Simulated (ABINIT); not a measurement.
# InP (F-43m): making up for missing bands

Wanted: gap and time of InP (F-43m) with truncated and completed band sums.

Method: PBE and many-body steps on it, plane waves, in ABINIT 10.8.3.

The database entry behind the starting cell differs from later determinations by our own check (0.1 to 0.3 % short, probably kX units), so it need not match the best structure at ambient conditions.

## 1. Starting point

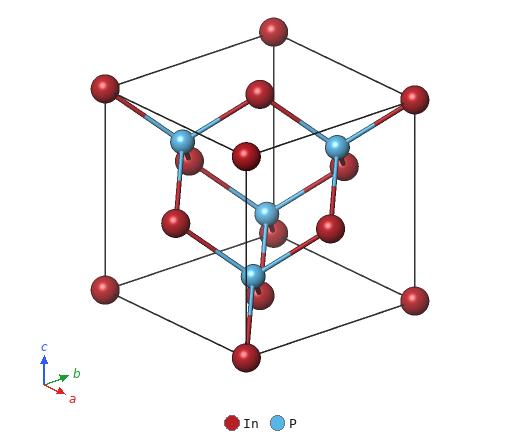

The cell as given, from a free direction (indium red, phosphorus blue). This picture shows the conventional cell, with its axes. Bonds to atoms that aren't drawn are left out. Some periodic images of atoms are drawn too.

The cell and positions come from the Crystallography Open Database and are kept as given unless a step says otherwise.

## 2. Empty states on the mesh, 4×4×4 mesh, 171 bands

This step: ABINIT 10.8.3; DFT, PBE, plane waves, norm-conserving pseudopotentials.

The sums over transitions need many empty states on a uniform mesh; this step solves for them.

Contents of run.abi:

```
acell 3*1.0 Angstrom
rprim 
  -0.000000000000 2.930500000000 2.930500000000
  2.930500000000 -0.000000000000 2.930500000000
  2.930500000000 2.930500000000 -0.000000000000
ntypat 2
znucl 49 15
natom 2
typat 1 2
xred 
  0.000000000000 0.000000000000 0.000000000000
  0.250000000000 0.250000000000 0.250000000000
pp_dirpath "pseudos"
pseudos "In.upf, P.upf"
ecut 33
ngkpt 4 4 4
nshiftk 1
shiftk 0 0 0
kptopt 1
chksymbreak 0
irdden 1
istwfk *1
nband 171
prtvol 0
optdriver 6
gwr_task "HDIAGO"
paral_kgb 0
occopt 1
indata_prefix "in"
outdata_prefix "out"
tmpdata_prefix "tmp"
```

Started as:

```
$ OMP_NUM_THREADS=1 mpirun -n 8 abinit run.abi > log
```

The program printed:

```text
.Version 10.8.3 of ABINIT. v10.8.2 released Aug 2026.

 Symmetries : space group F-4 3 m (#216); Bravais cF (face-center cubic)
[... echo of the input left out ...]
== DATASET  1 ==================================================================
-   mpi_nproc: 8, omp_nthreads: 1 (-1 if OMP is not activated)

--- !DatasetInfo
iteration_state: {dtset: 1, }
dimensions: {natom: 2, nkpt: 8, mband: 171, nsppol: 1, nspinor: 1, nspden: 1, mpw: 3119, }
cutoff_energies: {ecut:  33.0, pawecutdg:  -1.0, }
[...]
Direct band gap semiconductor
 Fundamental gap:     0.709 (eV)
   VBM:     4.964 (eV) at k: [ 0.0000E+00,  0.0000E+00,  0.0000E+00]
   CBM:     5.673 (eV) at k: [ 0.0000E+00,  0.0000E+00,  0.0000E+00]
 Direct gap:         0.709 (eV) at k: [ 0.0000E+00,  0.0000E+00,  0.0000E+00]

== END DATASET(S) ==============================================================
================================================================================

 -outvars: echo values of variables after computation  --------
           etotal      0.0000000000E+00
            nband         171
             nkpt           8
          spgroup         216
 [... the other variables as echoed above ...]

 Calculation completed.
```

Elapsed: 30 s, on 8 MPI ranks of Arm Neoverse V1, shared host; peak memory 4.5 GiB; 4 min of CPU time.

Numbers from this step:

* gap: 0.7091 eV
* k of the valence top: 0, 0, 0
* k of the conduction bottom: 0, 0, 0
* least direct gap: 0.7091 eV
* k points computed: 8
* lowest point of the top converged band, above the valence top: 108.5639 eV

On this mesh the gap is 0.709 eV.

The density comes from a self-consistent run that is not shown.

## 3. Screening, 4×4×4 mesh, 163 bands, screening to 190.5 eV

The RPA dielectric matrix is built and inverted for each q.

This step: RPA screening on PBE, plane waves, norm-conserving pseudopotentials.

run.abi, as its differences from that of step 2:

```diff
@@ -20,10 +20,11 @@
 chksymbreak 0
-irdden 1
 istwfk *1
-nband 171
-prtvol 0
-optdriver 6
-gwr_task "HDIAGO"
-paral_kgb 0
 occopt 1
+irdwfk 1
+optdriver 3
+nband 163
+ecuteps 7
+inclvkb 2
+awtr 1
+symchi 1
 indata_prefix "in"
```

The program printed:

```text
.Version 10.8.3 of ABINIT. v10.8.2 released Aug 2026.

 Symmetries : space group F-4 3 m (#216); Bravais cF (face-center cubic)
[... echo of the input left out ...]
== DATASET  1 ==================================================================
-   mpi_nproc: 8, omp_nthreads: 1 (-1 if OMP is not activated)

--- !DatasetInfo
iteration_state: {dtset: 1, }
dimensions: {natom: 2, nkpt: 8, mband: 163, nsppol: 1, nspinor: 1, nspden: 1, mpw: 3119, }
cutoff_energies: {ecut:  33.0, pawecutdg:  -1.0, }
electrons: {nelect:   2.60000000E+01, charge:   0.00000000E+00, occopt:   1.00000000E+00, tsmear:   1.00000000E-02, }

 SCREENING: Calculation of the susceptibility and dielectric matrices

 Based on a program developped by R.W. Godby, V. Olevano, G. Onida, and L. Reining.
 Incorporated in ABINIT by V. Olevano, G.-M. Rignanese, and M. Torrent.
.Using double precision arithmetic ; gwpc =  8

[... cell and pseudopotentials left out ...]
--------------------------------------------------------------------------------

 ==== K-mesh for the wavefunctions ====
 Number of points in the irreducible wedge :     8
[... list of points left out ...]
 Together with 24 symmetry operations and time-reversal symmetry
 yields    64 points in the full Brillouin Zone.

 ==== Q-mesh for the screening function ====
 Number of points in the irreducible wedge :     8
[... list of points left out ...]
 Together with 24 symmetry operations and time-reversal symmetry
 yields    64 points in the full Brillouin Zone.

 setmesh: FFT mesh size selected  =    30x   30x   30
          total number of points  =        27000

 vcoul_init : cutoff-mode = AUXILIARY_FUNCTION
 q-points for optical limit:   1
     1)      0.000010    0.000020    0.000030

- screening: taking advantage of time-reversal symmetry
- Maximum band index for partially occupied states nbvw = 13
- Remaining bands to be divided among processors   nbcw = 150
- Number of bands treated by each node ~18

 Number of electrons calculated from density =   26.0000; Expected =   26.0000
 average of density, n =  0.076546
 r_s =    1.4610
 omega_plasma =   26.6880 [eV]

 calculating chi0 at frequencies [eV] :
  1    0.000000E+00    0.000000E+00
  2    0.000000E+00    2.668802E+01

--------------------------------------------------------------------------------
  q-point number  1        q = ( 0.000000, 0.000000, 0.000000) [r.l.u.]
--------------------------------------------------------------------------------
[... chi0 elements left out ...]
 For q-point:  0.000010 0.000020 0.000030
  dielectric constant =  44.4645
  dielectric constant without local fields =  46.9378

  Average fulfillment of the sum rule on Im[epsilon] for q-point    1 :     74.08  [%]
[... wings left out ...]
  q-point number  2        q = ( 0.250000, 0.000000, 0.000000) [r.l.u.]
--------------------------------------------------------------------------------
[... chi0 elements left out ...]
  Average fulfillment of the sum rule on Im[epsilon] for q-point    2 :     84.15  [%]

 [... 6 further q-points ...]
```

Run time: 48 s. Hardware: 8 MPI ranks; peak memory 1.6 GiB.

Numbers from this step:

* ε∞ with local fields, on this mesh, along the program's q direction: 44.46
* the same without local fields: 46.94
* plasma frequency: 26.69 eV
* plane waves in the screening matrix: 307

Local fields lower ε∞ by 5 %. On a Γ-centred mesh this coarse the value itself is usually too large, while a short band sum pulls it down.

## 4. 163 bands

The self-energy is evaluated for the states that the input lists, and the levels follow from it, in one-shot runs by the linearised quasiparticle equation.

This step: G0W0 on PBE, plane waves, norm-conserving pseudopotentials.

run.abi, as its differences from that of step 3:

```diff
@@ -23,8 +23,15 @@
 irdwfk 1
-optdriver 3
+optdriver 4
 nband 163
+gwcalctyp 0
+ecutsigx 33
+symsigma 1
+nkptgw 1
+kptgw 
+  0.0000000000 0.0000000000 0.0000000000
+bdgw 
+  11 17
 ecuteps 7
-inclvkb 2
-awtr 1
-symchi 1
+irdscr 1
+ppmodel 1
 indata_prefix "in"
```

The program printed:

```text
.Version 10.8.3 of ABINIT. v10.8.2 released Aug 2026.

 Symmetries : space group F-4 3 m (#216); Bravais cF (face-center cubic)
[... echo of the input left out ...]
== DATASET  1 ==================================================================
-   mpi_nproc: 8, omp_nthreads: 1 (-1 if OMP is not activated)

--- !DatasetInfo
iteration_state: {dtset: 1, }
dimensions: {natom: 2, nkpt: 8, mband: 163, nsppol: 1, nspinor: 1, nspden: 1, mpw: 3119, }
cutoff_energies: {ecut:  33.0, pawecutdg:  -1.0, }
electrons: {nelect:   2.60000000E+01, charge:   0.00000000E+00, occopt:   1.00000000E+00, tsmear:   1.00000000E-02, }

 SIGMA: Calculation of the GW corrections

 Based on a program developped by R.W. Godby, V. Olevano, G. Onida, and L. Reining.
 Incorporated in ABINIT by V. Olevano, G.-M. Rignanese, and M. Torrent.
.Using double precision arithmetic ; gwpc =  8

[... cell and pseudopotentials left out ...]
--------------------------------------------------------------------------------

 ==== K-mesh for the wavefunctions ====
 Number of points in the irreducible wedge :     8
[... list of points left out ...]
 Together with 24 symmetry operations and time-reversal symmetry
 yields    64 points in the full Brillouin Zone.

 ==== Q-mesh for screening function ====
 Number of points in the irreducible wedge :     8
[... list of points left out ...]
 Together with 24 symmetry operations and time-reversal symmetry
 yields    64 points in the full Brillouin Zone.

 vcoul_init : cutoff-mode = AUXILIARY_FUNCTION
 q-points for optical limit:   1
     1)      0.000010    0.000020    0.000030
 setmesh: FFT mesh size selected  =    45x   45x   45
          total number of points  =        91125

 Number of electrons calculated from density =   26.0000; Expected =   26.0000
 average of density, n =  0.076546
 r_s =    1.4610
 omega_plasma =   26.6880 [eV]

 === KS Band Gaps ===
  >>>> For spin  1
   Minimum direct gap =   0.7091 [eV], located at k-point      :   0.0000  0.0000  0.0000
   Fundamental gap    =   0.7091 [eV], Top of valence bands at :   0.0000  0.0000  0.0000
                                       Bottom of conduction at :   0.0000  0.0000  0.0000
 SIGMA fundamental parameters:
 PLASMON POLE MODEL  1
 number of plane-waves for SigmaX                 3119
 number of plane-waves for SigmaC and W            307
 number of plane-waves for wavefunctions          3119
 number of bands                                   163
 number of independent spin polarizations            1
 number of spinorial components                      1
 number of k-points in IBZ                           8
 number of q-points in IBZ                           8
 number of symmetry operations                      24
 number of k-points in BZ                           64
 number of q-points in BZ                           64
 number of frequencies for dSigma/dE                 9
 frequency step for dSigma/dE [eV]                0.25
 number of omega for Sigma on real axis              0
 max omega for Sigma on real axis  [eV]           0.00
 zcut for avoiding poles [eV]                     0.10

 EPSILON^-1 parameters (SCR file):
 dimension of the eps^-1 matrix on file            307
 dimension of the eps^-1 matrix used               307
 number of plane-waves for wavefunctions          3119
 number of bands                                   163
 number of q-points in IBZ                           8
 number of frequencies                               2
 number of real frequencies                          1
 number of imag frequencies                          1

 matrix elements of self-energy operator (all in [eV])

 Perturbative Calculation

--- !SelfEnergy_ee
iteration_state: {dtset: 1, }
kpoint     : [   0.000,    0.000,    0.000, ]
spin       : 1
KS_gap     :    0.709
QP_gap     :    1.372
Delta_QP_KS:    0.663
data: !SigmaeeData |
     Band     E0 <VxcDFT>   SigX SigC(E0)      Z dSigC/dE  Sig(E)    E-E0       E
       11   4.964 -12.923 -14.819   1.089   0.776  -0.288 -13.550  -0.627   4.337
       12   4.964 -12.923 -14.819   1.089   0.776  -0.288 -13.550  -0.627   4.337
       13   4.964 -12.923 -14.819   1.089   0.776  -0.288 -13.550  -0.627   4.337
       14   5.673 -11.725  -7.716  -3.964   0.791  -0.265 -11.689   0.036   5.709
       15   9.052 -10.790  -6.317  -4.313   0.795  -0.258 -10.663   0.127   9.179
       16   9.052 -10.790  -6.317  -4.313   0.795  -0.258 -10.663   0.127   9.179
       17   9.052 -10.790  -6.317  -4.313   0.795  -0.258 -10.663   0.127   9.179

== END DATASET(S) ==============================================================
================================================================================

 -outvars: echo values of variables after computation  --------
           etotal      0.0000000000E+00
            nband         163
             nkpt           8
          spgroup         216
 [... the other variables as echoed above ...]

 Calculation completed.
```

Elapsed: 8.6 s, on 8 MPI ranks; peak memory 1.4 GiB; 66 s of CPU time.

This step gave:

```
G0W0 gap on the points computed              : 1.372 eV
starting gap on the mesh                     : 0.7091 eV
k of the valence top                         : 0, 0, 0
k of the conduction bottom                   : 0, 0, 0
Z at the valence top                         : 0.776
Z at the conduction bottom                   : 0.791
least direct G0W0 gap on the computed points : 1.372 eV
```

The gap on the mesh goes from 0.71 eV to 1.37 eV, a correction of +0.66 eV.

## 5. Screening, 4×4×4 mesh, 26 bands, screening to 190.5 eV

This step: RPA screening on PBE, plane waves, norm-conserving pseudopotentials.

run.abi, as its differences from that of step 4:

```diff
@@ -23,15 +23,8 @@
 irdwfk 1
-optdriver 4
-nband 163
-gwcalctyp 0
-ecutsigx 33
-symsigma 1
-nkptgw 1
-kptgw 
-  0.0000000000 0.0000000000 0.0000000000
-bdgw 
-  11 17
+optdriver 3
+nband 26
 ecuteps 7
-irdscr 1
-ppmodel 1
+inclvkb 2
+awtr 1
+symchi 1
 indata_prefix "in"
```

The program printed:

```text
.Version 10.8.3 of ABINIT. v10.8.2 released Aug 2026.

 Symmetries : space group F-4 3 m (#216); Bravais cF (face-center cubic)
[... echo of the input left out ...]
== DATASET  1 ==================================================================
-   mpi_nproc: 8, omp_nthreads: 1 (-1 if OMP is not activated)

--- !DatasetInfo
iteration_state: {dtset: 1, }
dimensions: {natom: 2, nkpt: 8, mband: 26, nsppol: 1, nspinor: 1, nspden: 1, mpw: 3119, }
cutoff_energies: {ecut:  33.0, pawecutdg:  -1.0, }
electrons: {nelect:   2.60000000E+01, charge:   0.00000000E+00, occopt:   1.00000000E+00, tsmear:   1.00000000E-02, }

 SCREENING: Calculation of the susceptibility and dielectric matrices

 Based on a program developped by R.W. Godby, V. Olevano, G. Onida, and L. Reining.
 Incorporated in ABINIT by V. Olevano, G.-M. Rignanese, and M. Torrent.
.Using double precision arithmetic ; gwpc =  8

[... cell and pseudopotentials left out ...]
--------------------------------------------------------------------------------

 ==== K-mesh for the wavefunctions ====
 Number of points in the irreducible wedge :     8
[... list of points left out ...]
 Together with 24 symmetry operations and time-reversal symmetry
 yields    64 points in the full Brillouin Zone.

 ==== Q-mesh for the screening function ====
 Number of points in the irreducible wedge :     8
[... list of points left out ...]
 Together with 24 symmetry operations and time-reversal symmetry
 yields    64 points in the full Brillouin Zone.

 setmesh: FFT mesh size selected  =    30x   30x   30
          total number of points  =        27000

 vcoul_init : cutoff-mode = AUXILIARY_FUNCTION
 q-points for optical limit:   1
     1)      0.000010    0.000020    0.000030

- screening: taking advantage of time-reversal symmetry
- Maximum band index for partially occupied states nbvw = 13
- Remaining bands to be divided among processors   nbcw = 13
- Number of bands treated by each node ~1

 Number of electrons calculated from density =   26.0000; Expected =   26.0000
 average of density, n =  0.076546
 r_s =    1.4610
 omega_plasma =   26.6880 [eV]

 calculating chi0 at frequencies [eV] :
  1    0.000000E+00    0.000000E+00
  2    0.000000E+00    2.668802E+01

--------------------------------------------------------------------------------
  q-point number  1        q = ( 0.000000, 0.000000, 0.000000) [r.l.u.]
--------------------------------------------------------------------------------
[... chi0 elements left out ...]
 For q-point:  0.000010 0.000020 0.000030
  dielectric constant =  43.8960
  dielectric constant without local fields =  46.8228

  Average fulfillment of the sum rule on Im[epsilon] for q-point    1 :     15.83  [%]
[... wings left out ...]
  q-point number  2        q = ( 0.250000, 0.000000, 0.000000) [r.l.u.]
--------------------------------------------------------------------------------
[... chi0 elements left out ...]
  Average fulfillment of the sum rule on Im[epsilon] for q-point    2 :     31.10  [%]

 [... 6 further q-points ...]
```

The job ended after 9.3 s (8 MPI ranks; peak memory 1.1 GiB; 62 s of CPU time).

This step gave:

* ε∞ with local fields, on this mesh, along the program's q direction: 43.90
* the same without local fields: 46.82
* plasma frequency: 26.69 eV
* plane waves in the screening matrix: 307

(Part 1 of 2 ends here.)

[Paths, hosts, dates, memory and timing lines, banners, echoed tables and standing remarks are left out of the program output.]

[Logs are printed without paths, hosts, clocks, repeated set-up lines and the standing remarks that a program may print on its own settings, such as how far it seeks lower states.]

[Runs of the session that timed out or met a known fault of the program may be left out.]

[Hosts, paths, dates, database ids (printed as entryN), source tags and the programs' standing remarks are cut or masked in the printed files.]

[G0W0 gaps are taken among the corrected bands and points alone; a level outside them can change the order at an edge.]

[Where the unnamed code stands beside ABINIT at settings called matched, ABINIT's density can come from a denser mesh and the files from another edition; pairs whose starting gaps differed by over 0.03 eV were left out, so agreement reads better than it is.]
